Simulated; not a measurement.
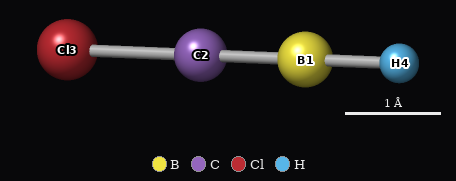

*The input geometry (ball-and-stick view, seen at a tilt; atoms are numbered from 1 in the order of the input).*

Bond lengths as drawn: B–C 1.32 Å, B–H 1.18 Å and C–Cl 1.68 Å.

**Single-point calculation, with input and output: CHBCl (charge −1)**

CHBCl, charge −1, computed with RKS r2SCAN-D4/def2-TZVPPD.

The geometry is a minimum found at another level. The geometry comes from this level: PBE0-D4/def2-TZVPD.

**Input**
```yaml
crystal:
  periodic: [false, false, false]
  atoms:
    - {symbol: B, position_ang: [-0.264231, 0.641461, -0.358693]}
    - {symbol: C, position_ang: [0.180786, -0.438878, 0.245415]}
    - {symbol: Cl, position_ang: [0.748125, -1.816369, 1.015695]}
    - {symbol: H, position_ang: [-0.664671, 1.613797, -0.902417]}
basis:
  gaussian: {orbitals: "def2-TZVPPD.json"}
total_charge: -1
hamiltonian: {xc: r2scan, dispersion: d4}
```

Launch command:
```bash
dft run in.yaml --threads 2 --pin off --events-out ev --progress --plain --max-ram 4352MiB
```

**The program's output**
```
Functional definition: r2SCAN
  name "r2SCAN"
  cite "Furness, Kaplan, Ning, Perdew & Sun, J. Phys. Chem. Lett. 11, 8208 (2020) doi:10.1021/acs.jpclett.0c02405"
  cite "Furness, Kaplan, Ning, Perdew & Sun, J. Phys. Chem. Lett. 11, 9248 (2020) doi:10.1021/acs.jpclett.0c03077"
  parent r2scan
  parameter k0 = 0.174
  parameter k1 = 0.065
  parameter a1 = 4.9479
  exchange = r2scan_x(k0 = k0, k1 = k1, a1 = a1)
  correlation = r2scan_c
722 factors; their error is unknown
mean field evaluation 1: about -14239.6979 eV, gradient 5.9e1 eV
mean field evaluation 2: about -14175.3835 eV, gradient 1.4e2 eV
mean field evaluation 4: about -14245.9747 eV, gradient 3.5e1 eV
mean field evaluation 8: about -14249.5476 eV, gradient 5.8e-2 eV
mean field evaluation 16: about -14249.5389 eV, gradient 7.5e-5 eV
mean field -14249.53888660 eV, -523.6608953983 hartree, gradient 7.5e-5 eV, S^2 0.000000; 0 other end points of the search recorded, 0 dependent functions left out
reference -14249.53890282 eV, -523.6608959944 hartree; 15, 15 occupied and 127, 127 virtual orbitals, 722 factors
Total energy: -14249.55753924 eV, -523.6615808700 hartree
```

**Results in brief**

| quantity | value |
| --- | --- |
| outcome | converged |
| total energy | −14249.5575 eV |
| mean-field energy | −14249.5389 eV |
| dispersion energy | −0.0186 eV |
| SCF solution under orbital rotations | stable |
| hardware | 2 threads of Arm Neoverse V2, 23 GiB of memory available, shared host |
| wall time | 2.3 s (CPU time 4.1 s) |
| peak memory | 0.14 GiB |
